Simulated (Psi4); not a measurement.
# TPSSh/def2-TZVPP run of CuF (fluorocopper)

What is the energy change on altering one bond length of CuF (fluorocopper) at TPSSh/def2-TZVPP? 

Program for the calculation: Psi4 1.11.

1 further run of the same task is left out (set aside as unsound or not needed).

**The experiment to reproduce.**

From NIST CCCBDB, for the gas: dipole moment 5.77 D.

How close the calculation comes is told below.

### 1 The molecule

CuF: 2 atoms, total charge 0, spin state singlet. SMILES: `[F][Cu]`. Geometry: relaxed at PBE0-D4/def2-TZVP.

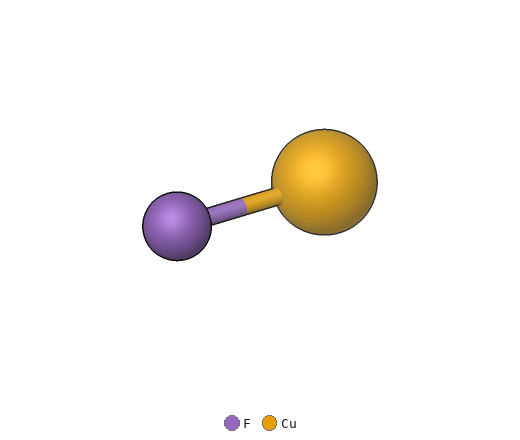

Viewed from a chosen angle; fluorine purple, copper amber.

### 2 Energy and gradient at TPSSh/def2-TZVPP

The input, cuf.py:

```python
import psi4

psi4.set_memory(2200000000)
psi4.set_num_threads(1)
psi4.set_output_file('run.log', False)

m = psi4.geometry("""
0 1
F      0.751010    -0.268940     0.377080
Cu    -0.751010     0.268940    -0.377080
symmetry c1
no_reorient
no_com
""")

psi4.set_options({
    'basis': 'def2-TZVPP',
    'reference': 'rks',
    'puream': True,
    'e_convergence': 1e-09,
    'd_convergence': 1e-08,
    'scf_type': 'pk',
    'dft_radial_points': 99,
    'dft_spherical_points': 590,
})

energy_value, wavefunction = psi4.gradient("TPSSH", molecule=m, return_wfn=True)
psi4.oeprop(wavefunction, "MULLIKEN_CHARGES", "QUADRUPOLE", "MAYER_INDICES", title="TPSSH")
print('gradient / Eh bohr^-1')
print(energy_value.np.round(6))
print(f'energy = {wavefunction.energy():.10f} Eh')
```

Run with:

```console
$ python cuf.py
```

run.log:

```text
[...]
  Running in c1 symmetry.
[...]
  Nuclear repulsion =   78.265944935116735
[...]
  Multiplicity = 1
[...]
  Nalpha       = 19
  Nbeta        = 19
[...]
    Number of basis functions: 95
[...]
   @RKS iter   1: -1737.41172716315486    4.96850e-01   4.51921e-02 DIIS/ADIIS
[...]
   @RKS iter  13: -1740.40593381338272   -1.10731e-10   4.65210e-09 DIIS
[...]
    Orbital Energies [Eh]
    ---------------------
    Doubly Occupied:
       1A   -322.789095     2A    -38.661104     3A    -33.838314
       4A    -33.838314     5A    -33.837623     6A    -24.499067
       7A     -4.267470     8A     -2.762603     9A     -2.756976
      10A     -2.756976    11A     -1.030955    12A     -0.360967
      13A     -0.321699    14A     -0.321699    15A     -0.264932
      16A     -0.264932    17A     -0.244270    18A     -0.244270
      19A     -0.236601
[...]
  @RKS Final Energy: -1740.40593381338272
   => Energetics <=
    Nuclear Repulsion Energy =             78.2659449351167353
    One-Electron Energy =               -2583.1761423281682255
    Two-Electron Energy =                 834.6133754900781696
    DFT Exchange-Correlation Energy =     -70.1091119104094531
    Empirical Dispersion Energy =           0.0000000000000000
    VV10 Nonlocal Energy =                  0.0000000000000000
    Total Energy =                      -1740.4059338133827168
[...]
  -Total Gradient:
     Atom            X                  Y                   Z
    ------   -----------------  -----------------  -----------------
       1        0.002483619566    -0.000889395143     0.001247018370
       2       -0.002480640666     0.000888328405    -0.001245522699
[...]
 Multipole Moments:
 ------------------------------------------------------------------------------------
     Multipole            Electronic (a.u.)      Nuclear  (a.u.)        Total (a.u.)
 ------------------------------------------------------------------------------------
 L = 1.  Multiply by 2.5417464519 to convert [e a0] to [Debye]
 Dipole X            :         26.7084399          -28.3840643           -1.6756244
 Dipole Y            :         -9.5644104           10.1644589            0.6000485
 Dipole Z            :         13.4102323          -14.2515585           -0.8413263
 Magnitude           :                                                    1.9686557
 L = 2.  Multiply by 1.3450342976 to convert [e a0^2] to [Debye ang]
 Quadrupole XX       :        -87.7645022           76.5372354          -11.2272668
 Quadrupole XY       :         26.8306083          -27.4083222           -0.5777139
[...]
  Mulliken Charges: (a.u.)
   Center  Symbol    Alpha    Beta     Spin     Total
       1     F     4.76329  4.76329  0.00000 -0.52658
       2    CU    14.23671 14.23671  0.00000  0.52658
   Total alpha = 19.00000, Total beta = 19.00000, Total charge =  0.00000
  Mayer Bond Indices:
[...]
```

Standard output:

```text
gradient / Eh bohr^-1
[[ 0.002484 -0.000889  0.001247]
 [-0.002481  0.000888 -0.001246]]
energy = -1740.4059338134 Eh
```

It took 52 s on 1 thread of Intel Xeon at 2.50GHz (Skylake/Cascade Lake), shared host; peak memory 1 GiB.

### 3 The distorted shape, same level

The input, run.py:

```python
import numpy as np
from ase.calculators.psi4 import Psi4
from ase import Atoms

mol = Atoms(['F', 'Cu'], positions=[
    [1.501988, -0.537869, 0.754144],
    [-0.751010, 0.268940, -0.377080],
])
calc = Psi4(atoms=mol, method='tpssh', basis='def2-TZVPP', memory='2200MB', num_threads=1, charge=0, multiplicity=1, label='psi4-calc', reference='rks')
calc.psi4.set_options({'puream': True, 'e_convergence': 1e-09, 'd_convergence': 1e-08, 'scf_type': 'pk', 'dft_radial_points': 99, 'dft_spherical_points': 590})
mol.calc = calc

forces = mol.get_forces()
print(f'energy: {mol.get_potential_energy():.6f} eV')
print('forces / eV A^-1')
print(np.round(forces, 5))
```

Run with:

```console
$ python run.py
```

psi4-calc.dat:

```text
[...]
  Running in c1 symmetry.
[...]
  Nuclear repulsion =   52.178034387859107
[...]
  Multiplicity = 1
[...]
  Nalpha       = 19
  Nbeta        = 19
[...]
    Number of basis functions: 95
[...]
   @RKS iter   1: -1736.94538624203346    6.00561e-01   4.62633e-02 DIIS/ADIIS
[...]
   @RKS iter  14: -1740.32866964009418   -3.63798e-12   5.25786e-09 DIIS
[...]
    Orbital Energies [Eh]
    ---------------------
    Doubly Occupied:
       1A   -322.811278     2A    -38.674710     3A    -33.853343
       4A    -33.853343     5A    -33.851456     6A    -24.443412
       7A     -4.282985     8A     -2.776283     9A     -2.776283
      10A     -2.774320    11A     -0.952362    12A     -0.288111
      13A     -0.288111    14A     -0.287444    15A     -0.286351
      16A     -0.286351    17A     -0.246866    18A     -0.230529
      19A     -0.230529
[...]
  @RKS Final Energy: -1740.32866964009418
   => Energetics <=
    Nuclear Repulsion Energy =             52.1780343878591069
    One-Electron Energy =               -2531.0687017970722081
    Two-Electron Energy =                 808.6368133942301029
    DFT Exchange-Correlation Energy =     -70.0748156251113130
    Empirical Dispersion Energy =           0.0000000000000000
    VV10 Nonlocal Energy =                  0.0000000000000000
    Total Energy =                      -1740.3286696400944038
[...]
 Multipole Moments:
 ------------------------------------------------------------------------------------
     Multipole            Electronic (a.u.)      Nuclear  (a.u.)        Total (a.u.)
 ------------------------------------------------------------------------------------
 L = 1.  Multiply by 2.5417464519 to convert [e a0] to [Debye]
 Dipole X            :         -3.4047559            0.8009505           -2.6038054
 Dipole Y            :          1.2192588           -0.2868241            0.9324348
 Dipole Z            :         -1.7095184            0.4021550           -1.3073634
 Magnitude           :                                                    3.0591561
[...]
  -Total Gradient:
     Atom            X                  Y                   Z
    ------   -----------------  -----------------  -----------------
       1        0.037615376793    -0.013470240335     0.018886575575
       2       -0.037617931669     0.013471155257    -0.018887858359
[...]
```

Standard output:

```text
energy: -47356.755239 eV
forces / eV A^-1
[[-1.93426  0.69267 -0.97119]
 [ 1.93439 -0.69271  0.97125]]
```

Run time: 51 s. Hardware: 1 thread of Intel Xeon at 2.50GHz (Skylake/Cascade Lake), shared host; peak memory 0.97 GiB.

### 4 Results

At TPSSh/def2-TZVPP:

```
                                                          quantity           value
                                         first shape: total energy  -1740.40593 Eh
                                        first shape: dipole moment          5.00 D
                                          first shape: HOMO energy        -6.44 eV
                                          first shape: LUMO energy        -3.37 eV
                                        first shape: HOMO–LUMO gap         3.07 eV
                             first shape: largest force on an atom      0.150 eV/Å
                                     distorted shape: total energy  -1740.32867 Eh
                                    distorted shape: dipole moment          7.78 D
                                      distorted shape: HOMO energy        -6.27 eV
                                      distorted shape: LUMO energy        -4.53 eV
                                    distorted shape: HOMO–LUMO gap         1.75 eV
                         distorted shape: largest force on an atom      2.273 eV/Å
energy change with the F1–Cu2 bond stretched from 1.765 to 2.647 Å        2.102 eV
```

With the F1–Cu2 bond stretched from 1.765 to 2.647 Å the energy rises by 2.10 eV (203 kJ/mol). The first shape isn't relaxed at this level, so the change isn't measured from a minimum. A restricted reference can't describe the breaking bond well at this length. Experiment gives 5.77 D for the dipole moment (NIST CCCBDB), so the computed value is 0.77 D (13 %) too low.
